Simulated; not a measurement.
**Geometry relaxation, with input and output: NbH₂ (part 1 of 2)**

System: NbH₂ (I4/mmm, 3 atoms in the cell).
Method: DFT PBE, scalar-relativistic, plane waves, PAW, no spin polarisation.

The structure derives from an entry of the Crystallography Open Database. It belongs to a series of runs on one base structure; here: 2 H put on empty site 2 of 1 host cells, relaxed. Figures and captions count atoms from 1; the log counts them from 0 in places.

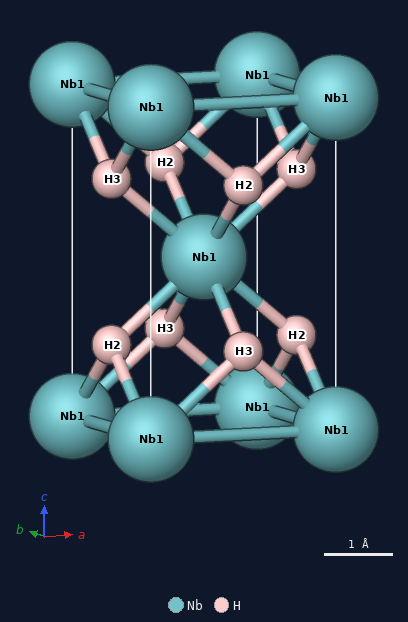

**Figure 1.** The starting structure (ball-and-stick view of the cell 2 times as large as that of the calculation, set on its symmetry axes, seen slightly off an axis; atoms are numbered from 1 in the order of the input).

Input:
```yaml
crystal:
  lattice:
    - [0.0, 2.1088440798, 2.1088440798]
    - [2.4819253201, 0.0, 2.1088440798]
    - [2.4819253201, 2.1088440798, 0.0]
  atoms:
    - { symbol: Nb, position: [-1.0e-10, 1.0e-10, 1.0e-10] }
    - { symbol: H, position: [0.2499999999, 0.2500000001, 0.2500000001] }
    - { symbol: H, position: [0.7499999999, 0.7500000001, 0.7500000001] }
basis:
  ecutwfc: 420
kpoints:
  mp_grid: { grid: [8, 8, 8] }
hamiltonian:
  xc: pbe
scf:
  occupations: { method: gaussian, width: 0.1 }
output:
  forces: true
  stress: true
  eigenvalues: true
relax:
  adjacent_minimum: "off"
  f_tol: 0.0325
  max_steps: 70
  cell: { stress_tol: 0.24 }
```

Machine: 2 threads of Arm Neoverse V2, 24 GiB of memory available, shared host.

Launch command:
```bash
dft run input.yaml --threads 2 --pin off --max-ram 5120MiB --backend cpu --events-out ev --progress --plain --runs-dir out
```

What the program printed:
```
Engine: dft, aarch64-unknown-linux-gnu
Pseudopotentials: kind: paw
Pseudopotential: Nb, paw, valence charge 13, recommended cutoff 420 eV (normal), Nb.paw
Pseudopotential: H, paw, valence charge 1, recommended cutoff 420 eV (normal), H.paw
Functional definition: PBE
  parameter kappa = 0.804
  parameter beta = 0.06672455060314922
  exchange = pbe_x(kappa = kappa, mu = beta*pi^2/3)
  correlation = pbe_c(beta = beta)
Crystal: 3 atoms, lattice volume = 22.075 Å³
Basis set: ecut = 420 eV, 413 PW (Γ), exchange–correlation on 40×48×48 points (8 copies of the dense FFT grid, shifted against one another)
Bands: 12, of which v1, the nominal top of the filled ones, is band 8 counted from 1 (7 counted from 0)
Symmetry: 16 space group operations
Space group: I4/mmm (ITA 139), of the structure as read, at distance tolerance 2.8e-5 Å
k-points: 59 of 512
Non-local potential: Nb, projectors of the file, l = 0: 3, l = 1: 2, l = 2: 2, l = 3: 1
Non-local potential: H, projectors of the file, l = 0: 2, l = 1: 1
PAW form: soft (Blöchl's): semilocal exchange-correlation on the pseudo side does not see the compensation charge
PAW one-centre angular grid: Nb, 590 points (default); XC on 64 Gauss nodes
PAW one-centre angular grid: H, 110 points (default); XC on 64 Gauss nodes
Initial density: superposition of atomic densities (neutral atoms: chi_scale 0, normalization atom), corrected by the library's trained network
Initial wavefunctions: pseudopotential atomic-orbital guess
Functional: x = pbe(κ = 0.804, μ = 0.2195149727645171), c = pbe(β = 0.06672455060314922)
SCF iter   1: F=—  HF=-4584.500441 eV  |F-HF|=—  |Δ(HF+E_count)|=         —  Δρ=3.92e-3  dr2=1.55e-3  ethr=1.77e-3  ⟨swp⟩=5.0  Hψ=3839  notcnv=0
preconditioner: auto → Kerker (q_TF=auto, 2.558 Å⁻¹)  [metal: Δε(μ)=0.030 eV  Ē_g=9.182 eV  σ=0.100 eV  W_gap=0.17  n_scr=10 (ndim 8)  ℏωp=20.9 eV  f_vac=0.000  D(μ)=2.38/eV (n_scr^D=34)]
SCF iter   2: F=—  HF=-4584.501024 eV  |F-HF|=—  |Δ(HF+E_count)|=   5.84e-4  Δρ=2.26e-3  dr2=5.39e-4  ethr=1.03e-5  ⟨swp⟩=1.6  Hψ=1284  notcnv=0
SCF iter   3: F=—  HF=-4584.501212 eV  |F-HF|=—  |Δ(HF+E_count)|=   1.87e-4  Δρ=2.70e-4  dr2=1.10e-5  ethr=3.59e-6  ⟨swp⟩=2.8  Hψ=1062  notcnv=0
SCF iter   4: F=—  HF=-4584.501212 eV  |F-HF|=—  |Δ(HF+E_count)|=   6.40e-7  Δρ=6.61e-5  dr2=5.89e-7  ethr=7.35e-8  ⟨swp⟩=2.1  Hψ=1033  notcnv=0
iter 5 did not close the SCF: its close was put off for the readings that it lacked (scf_convergence_deferred on its scf_iter line)
SCF iter   5: F=-4584.501212 eV  HF=-4584.501212 eV  |F-HF|=9.16e-9  |Δ(HF+E_count)|=   6.84e-8  Δρ=2.26e-5  dr2=5.90e-8  ethr=3.92e-9  ⟨swp⟩=2.3  Hψ=1076  notcnv=0
SCF iter   6: F=-4584.501212 eV  HF=-4584.501212 eV  |F-HF|=7.28e-11  |Δ(HF+E_count)|=   1.22e-8  Δρ=2.66e-6  dr2=1.51e-9  ethr=3.93e-10  ⟨swp⟩=3.2  Hψ=2723  notcnv=0
SCF 1 converged in 6 iterations: F = -4584.501212 eV  dr2 = 1.51e-9
  greatest PAW one-centre occupation: 0.998 electrons in one spin orbital (limit 2), on the Nb atom at site 0 (counted from 0), in its partial waves of l = 0
relax step   1: F+E_penalty+E_count = -4584.50121214 eV  Δ(F+E_penalty+E_count) = +0.000e0 eV  max|allowed force component| = 1.771e-18 eV/Å  Δτ_max = 0.0000 Å  P = +14.810 GPa  Ω = 22.075 Å³  (6 SCF iters, dr2 threshold 1.00e-7 eV, accepted)
Crystal: 3 atoms, lattice volume = 24.041 Å³
Basis set: ecut = 420 eV, 477 PW (Γ), exchange–correlation on 40×48×48 points (8 copies of the dense FFT grid, shifted against one another)
Initial density: handed on by an earlier stage of this run
Initial wavefunctions: those handed on with the density
iter 1 solved again at ethr=1.35e-4 eV; its pass at ethr=3.10e-3 eV (dr2=2.03e-2 eV) is discarded
SCF iter   1: F=—  HF=-4584.672518 eV  |F-HF|=—  |Δ(HF+E_count)|=         —  Δρ=1.13e-2  dr2=2.04e-2  ethr=1.35e-4  ⟨swp⟩=1.0  Hψ=4885  notcnv=0
preconditioner: auto → none  [metal: Δε(μ)=0.011 eV  Ē_g=8.564 eV  σ=0.100 eV  W_gap=0.06  n_scr=8 (ndim 8)  ℏωp=20.0 eV  f_vac=0.000  D(μ)=2.01/eV (n_scr^D=22)]
SCF iter   2: F=—  HF=-4584.667468 eV  |F-HF|=—  |Δ(HF+E_count)|=   5.05e-3  Δρ=4.36e-3  dr2=2.16e-3  ethr=1.35e-4  ⟨swp⟩=2.1  Hψ=920  notcnv=0
SCF iter   3: F=—  HF=-4584.667309 eV  |F-HF|=—  |Δ(HF+E_count)|=   1.59e-4  Δρ=1.29e-3  dr2=1.95e-4  ethr=1.44e-5  ⟨swp⟩=2.4  Hψ=1133  notcnv=0
SCF iter   4: F=—  HF=-4584.667313 eV  |F-HF|=—  |Δ(HF+E_count)|=   4.02e-6  Δρ=2.30e-4  dr2=4.88e-6  ethr=1.30e-6  ⟨swp⟩=2.3  Hψ=886  notcnv=0
SCF iter   5: F=-4584.667315 eV  HF=-4584.667315 eV  |F-HF|=4.38e-9  |Δ(HF+E_count)|=   1.83e-6  Δρ=1.31e-5  dr2=1.07e-8  ethr=2.00e-9  ⟨swp⟩=3.4  Hψ=2966  notcnv=0
SCF 2 converged in 5 iterations: F = -4584.667315 eV  dr2 = 1.07e-8
relax step   2: F+E_penalty+E_count = -4584.66731497 eV  Δ(F+E_penalty+E_count) = -1.661e-1 eV  max|allowed force component| = 1.229e-18 eV/Å  Δτ_max = 0.0000 Å  P = -2.340 GPa  Ω = 24.041 Å³  energy of the carried Pulay correction = -2.866e-3 eV  (5 SCF iters, dr2 threshold 3.00e-7 eV, accepted)
Crystal: 3 atoms, lattice volume = 23.884 Å³
Basis set: ecut = 420 eV, 475 PW (Γ), exchange–correlation on 40×48×48 points (8 copies of the dense FFT grid, shifted against one another)
iter 1 solved again at ethr=1.26e-5 eV; its pass at ethr=3.10e-3 eV (dr2=1.89e-3 eV) is discarded
SCF iter   1: F=—  HF=-4584.737918 eV  |F-HF|=—  |Δ(HF+E_count)|=         —  Δρ=4.41e-3  dr2=1.90e-3  ethr=1.26e-5  ⟨swp⟩=2.0  Hψ=5283  notcnv=0
preconditioner: auto → none  [metal: Δε(μ)=0.042 eV  Ē_g=8.725 eV  σ=0.100 eV  W_gap=0.23  n_scr=8 (ndim 8)  ℏωp=20.1 eV  f_vac=0.000  D(μ)=1.76/eV (n_scr^D=14)]
SCF iter   2: F=—  HF=-4584.737868 eV  |F-HF|=—  |Δ(HF+E_count)|=   5.00e-5  Δρ=2.09e-3  dr2=3.62e-4  ethr=1.26e-5  ⟨swp⟩=1.3  Hψ=743  notcnv=0
SCF iter   3: F=—  HF=-4584.737927 eV  |F-HF|=—  |Δ(HF+E_count)|=   5.83e-5  Δρ=4.86e-4  dr2=4.64e-5  ethr=2.42e-6  ⟨swp⟩=2.7  Hψ=1088  notcnv=0
SCF iter   4: F=—  HF=-4584.737912 eV  |F-HF|=—  |Δ(HF+E_count)|=   1.51e-5  Δρ=6.29e-5  dr2=3.21e-7  ethr=3.10e-7  ⟨swp⟩=2.9  Hψ=1152  notcnv=0
SCF iter   5: F=-4584.737912 eV  HF=-4584.737912 eV  |F-HF|=2.51e-9  |Δ(HF+E_count)|=   1.30e-7  Δρ=9.67e-6  dr2=1.29e-8  ethr=2.00e-9  ⟨swp⟩=5.0  Hψ=3044  notcnv=0
SCF 3 converged in 5 iterations: F = -4584.737912 eV  dr2 = 1.29e-8
relax step   3: F+E_penalty+E_count = -4584.73791177 eV  Δ(F+E_penalty+E_count) = -7.060e-2 eV  max|allowed force component| = 2.168e-18 eV/Å  Δτ_max = 0.0000 Å  P = -1.269 GPa  Ω = 23.884 Å³  energy of the carried Pulay correction = -2.711e-3 eV  (5 SCF iters, dr2 threshold 3.00e-7 eV, accepted)
Crystal: 3 atoms, lattice volume = 23.681 Å³
Basis set: ecut = 420 eV, 459 PW (Γ), exchange–correlation on 40×48×48 points (8 copies of the dense FFT grid, shifted against one another)
iter 1 solved again at ethr=4.42e-6 eV; its pass at ethr=3.10e-3 eV (dr2=6.63e-4 eV) is discarded
SCF iter   1: F=—  HF=-4584.745123 eV  |F-HF|=—  |Δ(HF+E_count)|=         —  Δρ=2.35e-3  dr2=5.85e-4  ethr=4.42e-6  ⟨swp⟩=2.2  Hψ=5224  notcnv=0
preconditioner: auto → none  [metal: Δε(μ)=0.106 eV  Ē_g=8.801 eV  σ=0.100 eV  W_gap=0.43  n_scr=8 (ndim 8)  ℏωp=20.2 eV  f_vac=0.000  D(μ)=1.58/eV (n_scr^D=14)]
SCF iter   2: F=—  HF=-4584.745060 eV  |F-HF|=—  |Δ(HF+E_count)|=   6.26e-5  Δρ=1.09e-3  dr2=9.79e-5  ethr=3.90e-6  ⟨swp⟩=1.9  Hψ=849  notcnv=0
SCF iter   3: F=—  HF=-4584.745066 eV  |F-HF|=—  |Δ(HF+E_count)|=   6.09e-6  Δρ=2.52e-4  dr2=9.00e-6  ethr=6.53e-7  ⟨swp⟩=2.2  Hψ=1015  notcnv=0
SCF iter   4: F=-4584.745065 eV  HF=-4584.745065 eV  |F-HF|=1.42e-8  |Δ(HF+E_count)|=   1.42e-6  Δρ=3.61e-5  dr2=1.19e-7  ethr=2.00e-9  ⟨swp⟩=3.2  Hψ=2959  notcnv=0
SCF 4 converged in 4 iterations: F = -4584.745065 eV  dr2 = 1.19e-7
relax step   4: F+E_penalty+E_count = -4584.74506472 eV  Δ(F+E_penalty+E_count) = -7.153e-3 eV  max|allowed force component| = 8.674e-19 eV/Å  Δτ_max = 0.0000 Å  P = +0.221 GPa  Ω = 23.681 Å³  energy of the carried Pulay correction = -2.456e-3 eV  (4 SCF iters, dr2 threshold 3.00e-7 eV, accepted)
Crystal: 3 atoms, lattice volume = 23.711 Å³
iter 1 solved again at ethr=9.97e-8 eV; its pass at ethr=3.10e-3 eV (dr2=1.50e-5 eV) is discarded
SCF iter   1: F=—  HF=-4584.745133 eV  |F-HF|=—  |Δ(HF+E_count)|=         —  Δρ=2.71e-4  dr2=9.06e-6  ethr=9.97e-8  ⟨swp⟩=3.1  Hψ=4775  notcnv=0
preconditioner: auto → none  [metal: Δε(μ)=0.107 eV  Ē_g=8.785 eV  σ=0.100 eV  W_gap=0.44  n_scr=8 (ndim 8)  ℏωp=20.2 eV  f_vac=0.000  D(μ)=1.59/eV (n_scr^D=14)]
SCF iter   2: F=—  HF=-4584.745128 eV  |F-HF|=—  |Δ(HF+E_count)|=   4.48e-6  Δρ=1.17e-4  dr2=1.23e-6  ethr=6.04e-8  ⟨swp⟩=2.3  Hψ=884  notcnv=0
SCF iter   3: F=-4584.745128 eV  HF=-4584.745128 eV  |F-HF|=3.36e-8  |Δ(HF+E_count)|=   6.51e-8  Δρ=2.99e-5  dr2=1.04e-7  ethr=2.00e-9  ⟨swp⟩=5.0  Hψ=3087  notcnv=0
SCF 5 converged in 3 iterations: F = -4584.745128 eV  dr2 = 1.04e-7
relax step   5: F+E_penalty+E_count = -4584.74512810 eV  Δ(F+E_penalty+E_count) = -6.338e-5 eV  max|allowed force component| = 1.807e-18 eV/Å  Δτ_max = 0.0000 Å  P = -0.003 GPa  Ω = 23.711 Å³  energy of the carried Pulay correction = -2.495e-3 eV  (3 SCF iters, dr2 threshold 3.00e-7 eV, accepted)
Basis set: ecut = 420 eV, 459 PW (Γ), exchange–correlation on 48×48×48 points (8 copies of the dense FFT grid, shifted against one another)
Initial wavefunctions: pseudopotential atomic-orbital guess (no wavefunctions were taken with the density)
iter 1 solved again at ethr=8.89e-8 eV; its pass at ethr=3.10e-3 eV (dr2=1.33e-5 eV) is discarded
SCF iter   1: F=—  HF=-4584.749905 eV  |F-HF|=—  |Δ(HF+E_count)|=         —  Δρ=7.80e-4  dr2=1.03e-5  ethr=8.89e-8  ⟨swp⟩=3.0  Hψ=5651  notcnv=0
preconditioner: auto → none  [metal: Δε(μ)=0.107 eV  Ē_g=8.786 eV  σ=0.100 eV  W_gap=0.44  n_scr=8 (ndim 8)  ℏωp=20.2 eV  f_vac=0.000  D(μ)=1.59/eV (n_scr^D=14)]
SCF iter   2: F=—  HF=-4584.750072 eV  |F-HF|=—  |Δ(HF+E_count)|=   1.67e-4  Δρ=3.94e-4  dr2=2.51e-6  ethr=6.87e-8  ⟨swp⟩=2.0  Hψ=829  notcnv=0
SCF iter   3: F=—  HF=-4584.750130 eV  |F-HF|=—  |Δ(HF+E_count)|=   5.76e-5  Δρ=2.29e-5  dr2=7.26e-8  ethr=1.67e-8  ⟨swp⟩=2.0  Hψ=911  notcnv=0
SCF iter   4: F=—  HF=-4584.750129 eV  |F-HF|=—  |Δ(HF+E_count)|=   2.14e-7  Δρ=4.34e-6  dr2=1.92e-9  ethr=4.84e-10  ⟨swp⟩=2.1  Hψ=1063  notcnv=0
SCF iter   5: F=-4584.750129 eV  HF=-4584.750129 eV  |F-HF|=2.32e-10  |Δ(HF+E_count)|=   1.40e-9  Δρ=1.02e-6  dr2=5.50e-11  ethr=4.61e-12  ⟨swp⟩=4.0  Hψ=2046  notcnv=0
SCF 6 converged in 5 iterations: F = -4584.750129 eV  dr2 = 5.50e-11
relax step   6: F+E_penalty+E_count = -4584.75012935 eV  Δ(F+E_penalty+E_count) = -5.001e-3 eV  max|allowed force component| = 1.807e-18 eV/Å  Δτ_max = 0.0000 Å  P = +0.113 GPa  Ω = 23.711 Å³  stress off target by 2.05e-1 GPa  SCF on the basis re-selected at this cell (its energy is not comparable with the rows above)  (5 SCF iters)
```

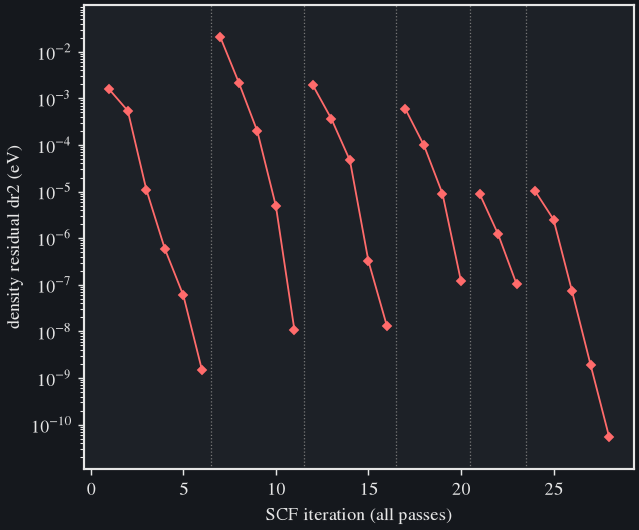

**Figure 2.** Convergence of the self-consistent field: density residual dr2 against the SCF iteration. The dotted lines part the SCF passes of the relaxation: geometry steps, rejected trials and re-solves on a re-selected basis. The 6 passes take 3 to 6 iterations each, 28 in all.

The PBE cell relaxation behind this (3 atoms in its input) needed 3.3 s of wall time on 2 threads of Arm Neoverse V2. The machine was shared with other jobs. The program was a development build.
